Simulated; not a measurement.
**TaO₂: single-point calculation**

TaO₂ (6 atoms in the cell), computed with DFT PBE, scalar-relativistic, plane waves, PAW, no spin polarisation.

The structure derives from a Materials Project entry. Figures and captions count atoms from 1; the log counts them from 0 in places.

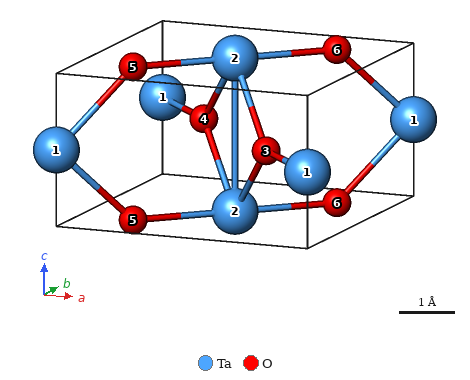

*The structure as given in the input (ball-and-stick view of the cell of the calculation, seen slightly off an axis; atoms are numbered from 1 in the order of the input).*

Near neighbours in the crystal (not all of them lie inside the picture): Ta has 6 O at 2.02 to 2.09 Å and 2 Ta at 2.88 Å; O has 3 Ta at 2.02 to 2.09 Å.

### Input
```yaml
crystal:
  lattice:
    - [5.007146, 0.0, 0.0]
    - [0.0, 5.007146, 0.0]
    - [0.0, 0.0, 2.876101]
  atoms:
    - { symbol: Ta, position: [0.0, 0.0, 0.5] }
    - { symbol: Ta, position: [0.5, 0.5, 0.0] }
    - { symbol: O, position: [0.714724, 0.285276, 0.5] }
    - { symbol: O, position: [0.285276, 0.714724, 0.5] }
    - { symbol: O, position: [0.214724, 0.214724, 0.0] }
    - { symbol: O, position: [0.785276, 0.785276, 0.0] }
basis:
  ecutwfc: 420
kpoints:
  mp_grid: { grid: [4, 4, 6] }
hamiltonian:
  xc: pbe
scf:
  occupations: { method: gaussian, width: 0.1 }
output:
  forces: true
  stress: true
  eigenvalues: true
```

Launched with:
```bash
dft run input.yaml --threads 1 --pin off --max-ram 2560MiB --backend cpu --events-out ev --progress --plain --runs-dir out
```

### Log
```
Engine: dft, aarch64-unknown-linux-gnu
Pseudopotentials: kind: paw
Pseudopotential: Ta, paw, valence charge 13, recommended cutoff 420 eV (normal), Ta.paw
Pseudopotential: O, paw, valence charge 6, recommended cutoff 420 eV (normal), O.paw
Functional definition: PBE
  parameter kappa = 0.804
  parameter beta = 0.06672455060314922
  exchange = pbe_x(kappa = kappa, mu = beta*pi^2/3)
  correlation = pbe_c(beta = beta)
Crystal: 6 atoms, lattice volume = 72.108 Å³
Basis set: ecut = 420 eV, 1413 PW (Γ), exchange–correlation on 72×72×40 points (8 copies of the dense FFT grid, shifted against one another)
Bands: 31, of which v1, the nominal top of the filled ones, is band 25 counted from 1 (24 counted from 0)
Symmetry: 16 space group operations
Space group: P42/mnm (ITA 136), of the structure as read, at distance tolerance 4.2e-5 Å
k-points: 24 of 96
Non-local potential: Ta, projectors of the file, l = 0: 3, l = 1: 2, l = 2: 2, l = 3: 1
Non-local potential: O, projectors of the file, l = 0: 2, l = 1: 2, l = 2: 1
PAW form: soft (Blöchl's): semilocal exchange-correlation on the pseudo side does not see the compensation charge
PAW one-centre angular grid: Ta, 590 points (default); XC on 64 Gauss nodes
PAW one-centre angular grid: O, 110 points (default); XC on 64 Gauss nodes
Initial density: superposition of atomic densities (neutral atoms: chi_scale 0, normalization atom), corrected by the library's trained network
Initial wavefunctions: pseudopotential atomic-orbital guess
Functional: x = pbe(κ = 0.804, μ = 0.2195149727645171), c = pbe(β = 0.06672455060314922)
SCF iter   1: F=—  HF=-22139.709532 eV  |F-HF|=—  |Δ(HF+E_count)|=         —  Δρ=6.24e-3  dr2=1.23e-2  ethr=1.77e-3  ⟨swp⟩=5.3  Hψ=3144  notcnv=0  defer=2
preconditioner: auto → LDOS  [metal: Δε(μ)=0.062 eV  Ē_g=11.240 eV  σ=0.100 eV  W_gap=0.33  n_scr=22 (ndim 8)  ℏωp=25.5 eV  f_vac=0.040  D(μ)=3.54/eV (n_scr^D=38)  β→1.0]
SCF iter   2: F=—  HF=-22139.708899 eV  |F-HF|=—  |Δ(HF+E_count)|=   6.33e-4  Δρ=2.18e-3  dr2=1.73e-3  ethr=2.46e-5  ⟨swp⟩=2.8  Hψ=1578  notcnv=0  defer=2
SCF iter   3: F=—  HF=-22139.708497 eV  |F-HF|=—  |Δ(HF+E_count)|=   4.02e-4  Δρ=5.71e-4  dr2=1.65e-4  ethr=3.47e-6  ⟨swp⟩=2.0  Hψ=1226  notcnv=0  defer=2
SCF iter   4: F=—  HF=-22139.708494 eV  |F-HF|=—  |Δ(HF+E_count)|=   3.06e-6  Δρ=1.73e-4  dr2=7.63e-6  ethr=3.30e-7  ⟨swp⟩=2.0  Hψ=1118  notcnv=0  defer=2
SCF iter   5: F=—  HF=-22139.708462 eV  |F-HF|=—  |Δ(HF+E_count)|=   3.18e-5  Δρ=4.53e-5  dr2=4.47e-7  ethr=1.53e-8  ⟨swp⟩=2.2  Hψ=1148  notcnv=0  defer=2
SCF iter   6: F=-22139.708463 eV  HF=-22139.708463 eV  |F-HF|=4.84e-9  |Δ(HF+E_count)|=   7.86e-7  Δρ=8.43e-6  dr2=2.57e-8  ethr=2.00e-10  ⟨swp⟩=9.2  Hψ=3435  notcnv=0
SCF 1 converged in 6 iterations: F = -22139.708463 eV  dr2 = 2.57e-8
  greatest PAW one-centre occupation: 0.999 electrons in one spin orbital (limit 2), on the Ta atom at site 1 (counted from 0), in its partial waves of l = 0
SCF converged after 6 iterations
Free energy (F): -22139.708463 eV
Harris-Foulkes:  -22139.708463 eV  (|F-HF|=4.84e-9)
Internal energy: -22139.690918 eV  (E = F + TS)
E sigma→0 (E₀):  -22139.699690 eV
Entropy (-TS):   -0.017545 eV (-2.924 meV/atom)
Fermi energy:    13.288927 eV
--- Per-component energies (eV) ---
  E_band       = -352.406252
  E_kinetic    = 1430.758840
  E_local      = -2877.621754  (includes V_loc(G=0)·N_el)
  E_nonlocal   = 219.844481
  E_hartree    = 1013.138301
  E_xc         = -730.467050
  E_vxc        = -782.563914  (∫ρ·V_xc dr)
  E_paw        = -17425.961593  (= ΣΔE_a)
  E_vpaw       = -369.115711  (= ΣTr[D̂ρ^β])
  E_aug_tail   = 0.010395  (compensation charges beyond the density's cutoff)
  E_ewald      = -3769.392539
  E_smearing   = -0.017545  (= −TS)
  E_closure    = 0.000000  (closes the sum)
  Σ components = -22139.708463   (vs F -22139.708463, Δ=0.00e0)
--- Forces (eV/Å), atoms counted from 1 ---
  atom   1  Ta     0.00000000    -0.00000000     0.00000000
  atom   2  Ta     0.00000000     0.00000000     0.00000000
  atom   3  O      0.03731683    -0.03731683     0.00000000
  atom   4  O     -0.03731683     0.03731683     0.00000000
  atom   5  O      0.03731683     0.03731683     0.00000000
  atom   6  O     -0.03731683    -0.03731683     0.00000000
  max |Σ_I F_I| component: 2.08e-17 eV/Å
--- Stress (GPa, compression-positive) ---
       -0.819893       0.000000       0.000000
        0.000000      -0.819893       0.000000
        0.000000       0.000000      -0.535105
  P = ⅓ Tr σ = -0.7250 GPa (-7.250 kbar)
--- Band table (eV; the first three rows and the last of 24) ---
  k-point 0: bands = ["-56.3864", "-56.3818", "-23.1943", "-23.1943", "-22.8581", "-22.8581", "-22.4812", "-22.4546", "-7.7716", "-6.9091", "-5.9760", "-5.9760", "4.0325", "4.5830", "5.3015", "7.3422", "7.3422", "7.7361", "7.7361", "8.9468", "9.3880", "9.3880", "9.6560", "10.1567", "11.5878", "11.9584", "13.7509", "15.0468", "15.0468", "16.1686", "17.2081"]
  k-point 1: bands = ["-56.3738", "-56.3698", "-23.1677", "-23.1677", "-22.8202", "-22.8202", "-22.7084", "-22.6874", "-7.4720", "-6.7134", "-6.1067", "-6.1067", "4.6174", "4.9994", "5.6446", "6.4970", "6.4970", "7.8573", "8.4396", "8.4396", "8.5207", "8.9994", "8.9994", "10.0225", "12.5923", "12.9075", "13.7172", "14.6340", "14.6340", "17.0044", "17.3131"]
  k-point 2: bands = ["-56.3483", "-56.3460", "-23.1386", "-23.1284", "-23.1155", "-23.1155", "-22.7412", "-22.7412", "-6.8257", "-6.3789", "-6.3789", "-6.3698", "5.6579", "5.7684", "6.1042", "6.1042", "6.3309", "6.6133", "6.9839", "7.7514", "7.7514", "8.8706", "8.8706", "9.3201", "13.9867", "14.4382", "14.4382", "14.9449", "15.3312", "16.0498", "18.5973"]
  k-point 23: bands = ["-56.3348", "-56.3348", "-23.3401", "-23.3401", "-23.0910", "-23.0910", "-22.7009", "-22.7009", "-6.5662", "-6.5662", "-6.2875", "-6.2875", "5.6109", "5.6109", "5.7794", "5.7794", "6.5876", "6.5876", "6.8056", "6.8056", "8.7455", "8.7455", "9.4863", "9.4863", "13.9649", "13.9649", "14.4245", "14.4245", "17.4653", "17.4653", "19.2938"]
```

### Summary

```tsv
quantity	value
outcome	converged
space group (tolerance 0.01 Å)	P4₂/mnm (136)
electrons treated	50
free energy	−22139.7085 eV
Fermi energy	13.289 eV
gap on the k-point mesh	none (metallic)
pressure	−0.72 GPa
largest force (length of the vector)	0.053 eV/Å
hardware	1 thread of Arm Neoverse V1, 24 GiB of memory available, shared host
wall time	3 s
peak memory	0.33 GiB
```

### Notes

Spin–orbit coupling is left out, which matters for Ta.
